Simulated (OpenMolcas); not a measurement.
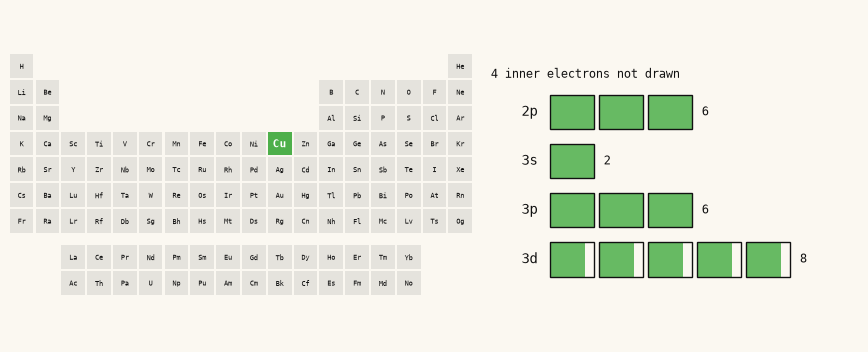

**Figure 1.** Left, the place of copper in the periodic table; right, the outer shells of the leading configuration of the lowest level: a box for each of the 2l + 1 orbitals, shaded by the share of the shell that is filled, with the electron count at the right.

Multiconfigurational calculation for Cu³⁺

- system: Cu³⁺, among 4 point charges of −3 e at 1.74 Å, tetrahedron (Td), whose field is part of the energies.
- method: state-averaged SS-CASPT2, IPEA shift 0.25, imaginary shift 0.1 hartree, closed shells 3s 3p correlated, active space 8 electrons in the shell 3d, basis ANO-RCC-VDZP, DKH2 scalar Hamiltonian, spin-orbit coupling by RASSI with atomic mean-field integrals (OpenMolcas)

**Input**
```
&GATEWAY
Coord
1

Cu 0.0 0.0 0.0
Basis=ANO-RCC-VDZP
Group=NoSym
NoMove
AngMom=0.0 0.0 0.0
AMFI
XField
4 Angstrom 0
1.004589 1.004589 1.004589 -3.000000
1.004589 -1.004589 -1.004589 -3.000000
-1.004589 1.004589 -1.004589 -3.000000
-1.004589 -1.004589 1.004589 -3.000000
&SEWARD
&RASSCF
FileOrb=start.orb
Symmetry=1
Spin=3
nActEl=8 0 0
Inactive=9
Ras2=5
CIRoot=10 10 1
SDav=10
CIMx=300
Iter=120 100
PrWF=0.3
OrbListing=Nothing
MaxOrb=0
>>> COPY $Project.JobIph JOB001
&RASSCF
FileOrb=start.orb
Symmetry=1
Spin=1
nActEl=8 0 0
Inactive=9
Ras2=5
CIRoot=15 15 1
SDav=15
CIMx=300
Iter=120 100
PrWF=0.3
OrbListing=Nothing
MaxOrb=0
>>> COPY $Project.JobIph JOB002
&RASSI
NrOfJobIphs=2 10 15
1 2 3 4 5 6 7 8 9 10
1 2 3 4 5 6 7 8 9 10 11 12 13 14 15
IphNames
JOB001
JOB002
EJob
SpinOrbit
DIPRint=1.0
SOCoupling=1000.0
Subsets=2
Property=9
'ANGMOM' 1 'ANGMOM' 2 'ANGMOM' 3 'MLTPL  1' 1 'MLTPL  1' 2 'MLTPL  1' 3
'AMFI' 1 'AMFI' 2 'AMFI' 3
SOProperty=3
'ANGMOM' 1 'ANGMOM' 2 'ANGMOM' 3
>>> COPY JOB001 $Project.JobIph
&CASPT2
Multistate=10 1 2 3 4 5 6 7 8 9 10
NoMult
Frozen=5
IPEA=0.25
Imaginary=0.1
MaxIter=60
WThr=0.0 0.3 0.05
PrWF=0.5
NoMix
>>> COPY JOB002 $Project.JobIph
&CASPT2
Multistate=15 1 2 3 4 5 6 7 8 9 10 11 12 13 14 15
NoMult
Frozen=5
IPEA=0.25
Imaginary=0.1
MaxIter=60
WThr=0.0 0.3 0.05
PrWF=0.5
NoMix
```

The file start.orb holds starting orbitals from an earlier step. A driver script formed the levels outside the program, from RASSI's spin-orbit matrix and the CASPT2 energies (for multi-state variants, the effective Hamiltonian), averaged over the components of each term or state. The log and the time are those of the CASPT2 step.

Hardware: 1 thread of Arm Neoverse V2, 112 GiB of memory available, shared host.

Run as:
```bash
OMP_NUM_THREADS=1 MOLCAS_MEM=1689 MOLCAS_PROJECT=a pymolcas a.inp > a.log  # once for each step of the input, in one work folder
```

**Output (extracts)**
```
--- CASPT2 ---
Orbital specifications:
      -----------------------

      Symmetry species                           1
                                                 a
      Frozen orbitals                            5
      Inactive orbitals                          4
      Active orbitals                            5
      Secondary orbitals                        20
      Deleted orbitals                           0
      Number of basis functions                 34
Type of calculation                        SS-CASPT2
      Fock operator                              state-specific
      IPEA shift                                 0.25
      Real shift                                 0.00
      Imaginary shift                            0.10
      The input orbitals will be transformed to quasi-canonical
Reference energy:       -1661.8966577855
      E2 (Non-variational):      -0.4260554333
      Shift correction:          -0.0000928027
      E2 (Variational):          -0.4261482361
      Total energy:           -1662.3228060216
      Residual norm:              0.0000002975
      Reference weight:           0.94704
      Contributions to the CASPT2 correlation energy
      Active & Virtual Only:         -0.2087319987
      One Inactive Excited:          -0.1676799030
      Two Inactive Excited:          -0.0496435317
Reference energy:       -1661.8966577855
      E2 (Non-variational):      -0.4242993791
      Shift correction:          -0.0000899198
      E2 (Variational):          -0.4243892988
      Total energy:           -1662.3210470844
      Residual norm:              0.0000003624
      Reference weight:           0.94763
      Contributions to the CASPT2 correlation energy
      Active & Virtual Only:         -0.2075855064
      One Inactive Excited:          -0.1671415165
      Two Inactive Excited:          -0.0495723561
::    CASPT2 Root  1     Total energy:  -1662.32280602
::    CASPT2 Root  2     Total energy:  -1662.32104708
::    CASPT2 Root  3     Total energy:  -1662.32101233
::    CASPT2 Root  4     Total energy:  -1662.31407116
::    CASPT2 Root  5     Total energy:  -1662.31570113
::    CASPT2 Root  6     Total energy:  -1662.31429036
::    CASPT2 Root  7     Total energy:  -1662.29853250
::    CASPT2 Root  8     Total energy:  -1662.22887747
::    CASPT2 Root  9     Total energy:  -1662.22885016
::    CASPT2 Root 10     Total energy:  -1662.22880951
--- CASPT2 ---
Orbital specifications:
      -----------------------

      Symmetry species                           1
                                                 a
      Frozen orbitals                            5
      Inactive orbitals                          4
      Active orbitals                            5
      Secondary orbitals                        20
      Deleted orbitals                           0
      Number of basis functions                 34
Type of calculation                        SS-CASPT2
      Fock operator                              state-specific
      IPEA shift                                 0.25
      Real shift                                 0.00
      Imaginary shift                            0.10
      The input orbitals will be transformed to quasi-canonical
Reference energy:       -1661.8104577509
      E2 (Non-variational):      -0.4408855348
      Shift correction:          -0.0001002369
      E2 (Variational):          -0.4409857718
      Total energy:           -1662.2514435227
      Residual norm:              0.0000003159
      Reference weight:           0.94460
      Contributions to the CASPT2 correlation energy
      Active & Virtual Only:         -0.2140423735
      One Inactive Excited:          -0.1692376089
      Two Inactive Excited:          -0.0576055524
Reference energy:       -1661.8104577509
      E2 (Non-variational):      -0.4412121646
      Shift correction:          -0.0000997490
      E2 (Variational):          -0.4413119136
      Total energy:           -1662.2517696645
      Residual norm:              0.0000003116
      Reference weight:           0.94449
      Contributions to the CASPT2 correlation energy
      Active & Virtual Only:         -0.2142055042
      One Inactive Excited:          -0.1693552985
      Two Inactive Excited:          -0.0576513618
::    CASPT2 Root  1     Total energy:  -1662.25144352
::    CASPT2 Root  2     Total energy:  -1662.25176966
::    CASPT2 Root  3     Total energy:  -1662.25174054
::    CASPT2 Root  4     Total energy:  -1662.24714640
::    CASPT2 Root  5     Total energy:  -1662.24715102
::    CASPT2 Root  6     Total energy:  -1662.20135915
::    CASPT2 Root  7     Total energy:  -1662.20132984
::    CASPT2 Root  8     Total energy:  -1662.20132769
::    CASPT2 Root  9     Total energy:  -1662.19469483
::    CASPT2 Root 10     Total energy:  -1662.19437248
::    CASPT2 Root 11     Total energy:  -1662.19283760
::    CASPT2 Root 12     Total energy:  -1662.19429943
::    CASPT2 Root 13     Total energy:  -1662.19437597
::    CASPT2 Root 14     Total energy:  -1662.19482340
::    CASPT2 Root 15     Total energy:  -1662.04197395
```

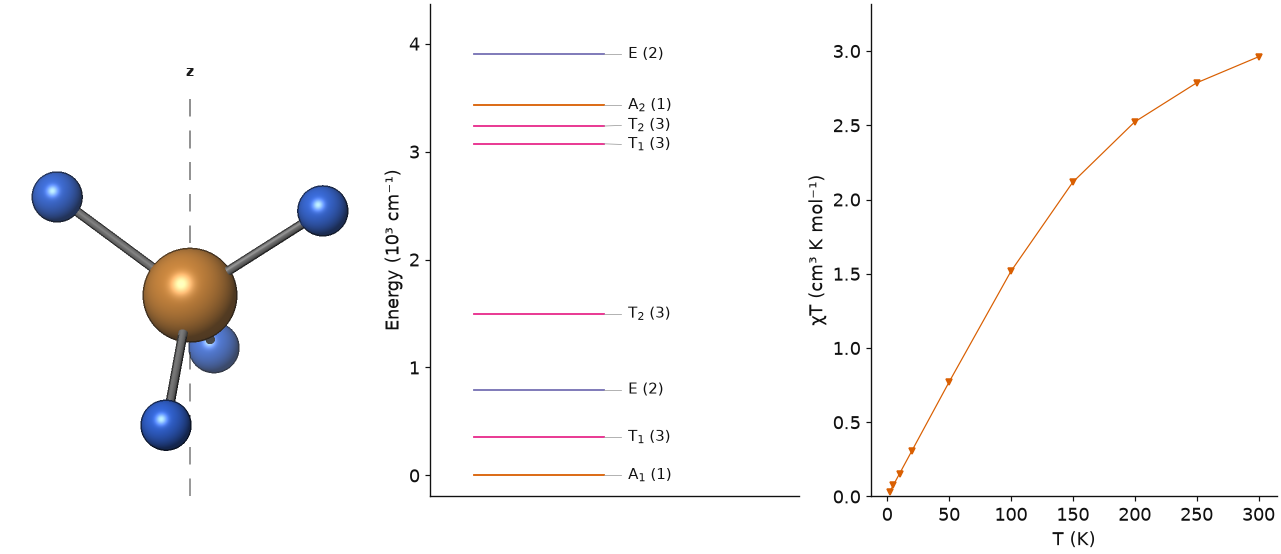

**Figure 2.** Cu³⁺ (3d⁸) among 4 point charges of −3 e at 1.74 Å, arranged as: tetrahedron (Td), with its levels and susceptibility. Labels give the representation in O, Td, D4 or D3 as the site allows (double group for half-integer spin) where it could be assigned and, in brackets, the degeneracy; spin-free states, where drawn, share the zero of the spin-orbit levels. Powder susceptibility by Van Vleck's formula. The ground level is A₁, non-degenerate, 100 % from states of spin multiplicity 3. The next level lies at 353 cm⁻¹ (T₁). χT is 0.0308 cm³ K mol⁻¹ at 2 K and 2.96 at 300 K, an effective moment of 4.87 μB.

**Results in brief**

- outcome: converged; degenerate states are split by up to 408 cm⁻¹
- energy of the lowest spin-free term: −1662.32162 hartree
- energy of the lowest spin-orbit level: −1662.32816 hartree
- CASPT2 correlation energy: −0.4250 hartree
- largest spread among components of a term: 407.6 cm⁻¹
- lowest reference weight: 0.940
- wall time: 1.8 s

**Notes**

The components of ¹T1, which symmetry makes degenerate, are split by 408 cm⁻¹ in CASPT2, and those of 3 more by over 50 cm⁻¹. This is an artefact; the levels of such states rest on averages and are uncertain by about as much. Limits: point charges lack covalency, field too small at true ligand charges.
